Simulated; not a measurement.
# CHBS (triplet): one geometry, many settings at a displaced geometry (v2)

Aim: run CHBS (triplet) at one geometry under a spread of methods and options, and see what each costs and gives.

The runs use an electronic-structure code, Gaussian basis; the settings change from run to run.

26 further runs of the same task are left out: 11 that didn't finish, 15 set aside as unsound or not needed. Runs told in other sessions of the task aren't counted.

## 1. The system

The geometry is a PBE0/def2-TZVP stationary point (not a proven minimum) with its atoms shifted at random (size 0.100 Å).

4 atoms, charge 0, spin multiplicity 3.

Atoms are counted from 1 here; the program's logs count them from 0.

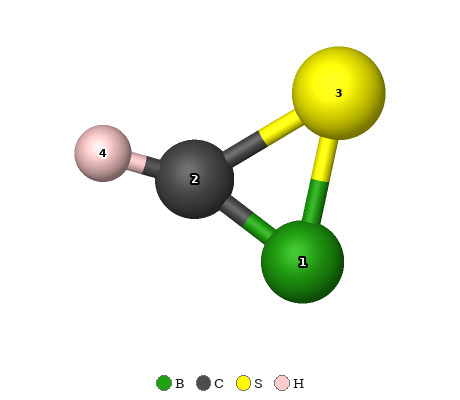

The structure; boron green, carbon dark grey, sulfur yellow, hydrogen pink; atoms are numbered from 1 in the order of the file.

## 2. MRCISD+Q(relaxed)(6,6)/STO-3G

in.yaml

```yaml
crystal:
  periodic: [false, false, false]
  atoms:
    - {symbol: B, position_ang: [0.086150, -0.927370, 0.800726]}
    - {symbol: C, position_ang: [-0.078725, 0.478238, 1.033566]}
    - {symbol: S, position_ang: [-0.002104, 0.091008, -0.705021]}
    - {symbol: H, position_ang: [0.081004, 1.352918, 1.523912]}
basis:
  gaussian: {orbitals: STO-3G}
magnetization: {spin_polarized: false, initial_magnetization: 2}
correlation: {method: fic_mrcisd_q_relaxed, electrons: all, active_space: {window: {electrons: 6, orbitals: 6}}}
scf: {lower_state_search: off}
```

Started as:

```console
dft run in.yaml --threads 1 --pin off --events-out ev --progress --plain --max-ram 2393MiB
```

What it wrote, shortened:

```text
Functional definition: HF
  name "HF"
  cite "Fock, Z. Phys. 61, 126 (1930) doi:10.1007/BF01340294"
  parent pbe
[...]
244 factors; integrals over basis functions are off by at most 6.9e-5 eV
[...]
mean field -12391.38882182 eV, -455.3751400170 hartree, gradient 1.8e-6 eV, S^2 2.000000; 0 other end points of the search recorded, 0 dependent functions left out
reference -12391.38882182 eV, -455.3751400170 hartree; 15, 13 occupied and 5, 7 virtual orbitals, 244 factors
state -12392.97953952 eV, -455.4335978142 hartree
contracted CI cycle   1: correlation -0.00000000 eV, -0.0000000000 hartree, residual 1.13e1 eV
contracted CI cycle   2: correlation -2.36765914 eV, -0.0870098685 hartree, residual 2.33e0 eV
contracted CI cycle   3: correlation -2.48148719 eV, -0.0911929722 hartree, residual 8.89e-1 eV
contracted CI cycle   4: correlation -2.49860037 eV, -0.0918218699 hartree, residual 3.34e-1 eV
contracted CI cycle   5: correlation -2.50111124 eV, -0.0919141428 hartree, residual 1.33e-1 eV
contracted CI cycle   6: correlation -2.50152816 eV, -0.0919294642 hartree, residual 6.62e-2 eV
contracted CI cycle   7: correlation -2.50163084 eV, -0.0919332378 hartree, residual 2.91e-2 eV
contracted CI cycle   8: correlation -2.50165253 eV, -0.0919340348 hartree, residual 1.23e-2 eV
contracted CI cycle   9: correlation -2.50165616 eV, -0.0919341680 hartree, residual 4.84e-3 eV
contracted CI cycle  10: correlation -2.50165677 eV, -0.0919341905 hartree, residual 2.06e-3 eV
state -12392.97953952 eV, -455.4335978142 hartree; corrected -12395.64021216 eV, -455.5313757301 hartree
Total energy: -12395.64021216 eV, -455.5313757301 hartree
Checks for a lower state left out: stability, starts, cluster_reference, orbital_swaps, neighbouring_geometries, increment
```

Wall time 0.85 s (1 thread of AMD EPYC 7B13, shared host).

From the report: 400 determinants; active occupations 1.95, 1.94, 1.01, 1.00, 0.05, 0.05.

## 3. HF (UHF)/6-31G

in.yaml

```yaml
crystal:
  periodic: [false, false, false]
  atoms:
    - {symbol: B, position_ang: [0.086150, -0.927370, 0.800726]}
    - {symbol: C, position_ang: [-0.078725, 0.478238, 1.033566]}
    - {symbol: S, position_ang: [-0.002104, 0.091008, -0.705021]}
    - {symbol: H, position_ang: [0.081004, 1.352918, 1.523912]}
basis:
  gaussian: {orbitals: 6-31G}
magnetization: {spin_polarized: true, initial_magnetization: 2}
hamiltonian: {xc: hf}
output: {orbitals: {seedname: orbitals}}
```

The command is unchanged.

What it wrote:

```text
Functional definition: HF
  name "HF"
  cite "Fock, Z. Phys. 61, 126 (1930) doi:10.1007/BF01340294"
  parent pbe
  exchange = exact_x
  correlation = 0
425 factors; integrals over basis functions are off by at most 2.2e-4 eV
mean field evaluation 1: about -12527.9887 eV, gradient 1.1e1 eV
mean field evaluation 2: about -12528.0802 eV, gradient 1.1e1 eV
mean field evaluation 4: about -12529.4470 eV, gradient 2.2e0 eV
mean field evaluation 8: about -12529.5444 eV, gradient 3.1e-1 eV
mean field -12529.54955477 eV, -460.4524533042 hartree, gradient 2.5e-5 eV, S^2 2.020369; 0 other end points of the search recorded, 0 dependent functions left out
reference -12529.54955477 eV, -460.4524533042 hartree; 15, 13 occupied and 18, 20 virtual orbitals, 425 factors
Total energy: -12529.54955477 eV, -460.4524533042 hartree
```

Run time: 0.3 s. Hardware: 1 thread of AMD EPYC 7B13, shared host.

From the report: ⟨S²⟩ of the determinant 2.020 (pure triplet: 2.00).

## 4. HF (UHF)/cc-pVDZ

Edit in.yaml of step 3 so:

```diff
@@ -8,5 +8,7 @@
 basis:
-  gaussian: {orbitals: 6-31G}
+  gaussian: {orbitals: cc-pVDZ, fitting: {mean_field: def2-universal-jkfit}}
 magnetization: {spin_polarized: true, initial_magnetization: 2}
-hamiltonian: {xc: hf}
+hamiltonian: {xc: hf, pseudopotentials: {relativity: none}}
+accuracy: high
+scf: {lower_state_search: off}
 output: {orbitals: {seedname: orbitals}}
```

Launched as before.

What it wrote:

```text
Functional definition: HF
  name "HF"
  cite "Fock, Z. Phys. 61, 126 (1930) doi:10.1007/BF01340294"
  parent pbe
  exchange = exact_x
  correlation = 0
these checks for a lower state are left out or cut short: stability, starts, cluster_reference, orbital_swaps, neighbouring_geometries, increment
296 factors; integrals over basis functions are off by at most 1.9e-1 eV
mean field evaluation 1: about -12530.5534 eV, gradient 1.3e1 eV
mean field evaluation 2: about -12531.8628 eV, gradient 6.1e0 eV
mean field evaluation 4: about -12532.2673 eV, gradient 8.6e-1 eV
mean field evaluation 8: about -12532.2944 eV, gradient 1.9e-6 eV
mean field -12532.29438310 eV, -460.5533238847 hartree, gradient 2.5e-8 eV, S^2 2.031369; 0 other end points of the search recorded, 0 dependent functions left out
reference -12532.29438310 eV, -460.5533238847 hartree; 15, 13 occupied and 36, 38 virtual orbitals, 296 factors
Total energy: -12532.29438310 eV, -460.5533238847 hartree
Checks for a lower state left out: stability, starts, cluster_reference, orbital_swaps, neighbouring_geometries, increment
```

Run time: 0.21 s. Hardware: 1 thread of AMD EPYC 7B13, shared host.

From the report: ⟨S²⟩ of the determinant 2.031 (pure triplet: 2.00).

## 5. BCCD on ROHF/def2-SVP

in.yaml

```yaml
crystal:
  periodic: [false, false, false]
  atoms:
    - {symbol: B, position_ang: [0.086150, -0.927370, 0.800726]}
    - {symbol: C, position_ang: [-0.078725, 0.478238, 1.033566]}
    - {symbol: S, position_ang: [-0.002104, 0.091008, -0.705021]}
    - {symbol: H, position_ang: [0.081004, 1.352918, 1.523912]}
basis:
  gaussian: {orbitals: def2-SVP}
magnetization: {spin_polarized: false, initial_magnetization: 2}
correlation: {method: bccd, electrons: outside_noble_gas, diis_vectors: 1}
scf: {lower_state_search: off}
```

Same command.

What it wrote, shortened:

```text
Functional definition: HF
  name "HF"
  cite "Fock, Z. Phys. 61, 126 (1930) doi:10.1007/BF01340294"
  parent pbe
[...]
501 factors; integrals over basis functions are off by at most 1.2e-3 eV
[...]
mean field -12527.13663094 eV, -460.3637799889 hartree, gradient 1.7e-6 eV, S^2 2.000000; 0 other end points of the search recorded, 0 dependent functions left out
7 core orbitals not correlated: weight in the atoms' cores, before any rotation towards them, 1.000 or more for the frozen orbitals, at most 0.000 for the correlated occupied ones
reference -12527.13663094 eV, -460.3637799889 hartree; 8, 6 occupied and 36, 38 virtual orbitals, 501 factors
second order -8.37422789 eV of doubles, -0.10900358 eV of singles
cycle   1  -8.80213019 eV  change   -3.2e-1 eV  update   9.1e-2
[...]
cycle  27  -9.13810917 eV  change    7.7e-6 eV  update   1.7e-5
Total energy: -12536.27474011 eV, -460.6995993069 hartree
Checks for a lower state left out: stability, starts, cluster_reference, orbital_swaps, neighbouring_geometries, increment
```

Wall time 2.8 s (1 thread of AMD EPYC 7B13, shared host).

From the report: correlation -9.1381 eV; largest double amplitude 0.04.

## 6. CCSD(T) on UHF/def2-mTZVP

in.yaml

```yaml
crystal:
  periodic: [false, false, false]
  atoms:
    - {symbol: B, position_ang: [0.086150, -0.927370, 0.800726]}
    - {symbol: C, position_ang: [-0.078725, 0.478238, 1.033566]}
    - {symbol: S, position_ang: [-0.002104, 0.091008, -0.705021]}
    - {symbol: H, position_ang: [0.081004, 1.352918, 1.523912]}
basis:
  gaussian: {orbitals: def2-mTZVP}
magnetization: {spin_polarized: true, initial_magnetization: 2}
correlation: {method: ccsd_t, electrons: outside_noble_gas, diis_vectors: 1}
output: {forces: true}
```

Launched as before.

What it wrote, shortened:

```text
Functional definition: HF
  name "HF"
  cite "Fock, Z. Phys. 61, 126 (1930) doi:10.1007/BF01340294"
  parent pbe
[...]
577 factors; integrals over basis functions are off by at most 1.2e-3 eV
[...]
mean field -12532.60469444 eV, -460.5647276161 hartree, gradient 2.0e-6 eV, S^2 2.029678; 1 other end points of the search recorded, 0 dependent functions left out
determinant -12532.60469444 eV, -460.5647276161 hartree, with singles and doubles -12541.68337080 eV, -460.8983628185 hartree
determinant -12529.31795085 eV, -460.4439420171 hartree, with singles and doubles -12538.16059929 eV, -460.7689033533 hartree
7 core orbitals not correlated: weight in the atoms' cores, before any rotation towards them, 1.000 or more for the frozen orbitals, at most 0.000 for the correlated occupied ones
reference -12532.60469444 eV, -460.5647276161 hartree; 8, 6 occupied and 48, 50 virtual orbitals, 577 factors
second order -8.36445182 eV of doubles, -0.00000000 eV of singles
cycle   1  -9.06322270 eV  change   -2.3e-1 eV  update   1.9e-2
[...]
cycle  20  -9.08657086 eV  change   -1.2e-6 eV  update   1.0e-6
perturbative correction -0.45019521 eV, -0.0165443689 hartree
[...]
Total energy: -12542.14146052 eV, -460.9151973052 hartree
Atom 0 at     0.086150    -0.927370     0.800726 Å, force    -0.191030     0.156248     0.489066 eV/Å
Atom 1 at    -0.078725     0.478238     1.033566 Å, force     0.042371    -2.923142    -0.750387 eV/Å
Atom 2 at    -0.002104     0.091008    -0.705021 Å, force    -0.036135     0.283623    -0.908971 eV/Å
Atom 3 at     0.081004     1.352918     1.523912 Å, force     0.184795     2.483271     1.170292 eV/Å
Dipole moment:     0.041857     0.187473     0.028370 e Å
```

Run time: 13 s. Hardware: 1 thread of AMD EPYC 7B13, shared host; peak memory 0.31 GiB.

From the report: ⟨S²⟩ of the determinant 2.030 (pure triplet: 2.00); correlation -9.5368 eV; T1 0.028; largest double amplitude 0.04.

## 7. All runs side by side

| level | correlated | functions | energy (eV) | time |
| --- | --- | --- | --- | --- |
| MRCISD+Q(relaxed)(6,6)/STO-3G | all | 20 | -12395.6402 | 0.85 s |
| HF (UHF)/6-31G |  | 33 | -12529.5496 | 0.3 s |
| HF (UHF)/cc-pVDZ |  | 51 | -12532.2944 | 0.21 s |
| BCCD on ROHF/def2-SVP | outside noble gas | 51 | -12536.2747 | 2.8 s |
| CCSD(T) on UHF/def2-mTZVP | outside noble gas | 63 | -12542.1415 | 13 s |

## 8. Summary of results

| quantity | value |
| --- | --- |
| runs | 5 |
| quickest | HF (UHF)/cc-pVDZ, 0.21 s |
| slowest | CCSD(T) on UHF/def2-mTZVP, 13 s |

What this shows: Total energies in different bases, with other cores or another treatment of relativity can't be set against each other. CCSD(T) on UHF/def2-mTZVP took 62 times as long as HF (UHF)/cc-pVDZ; the jobs differ in more than the method.
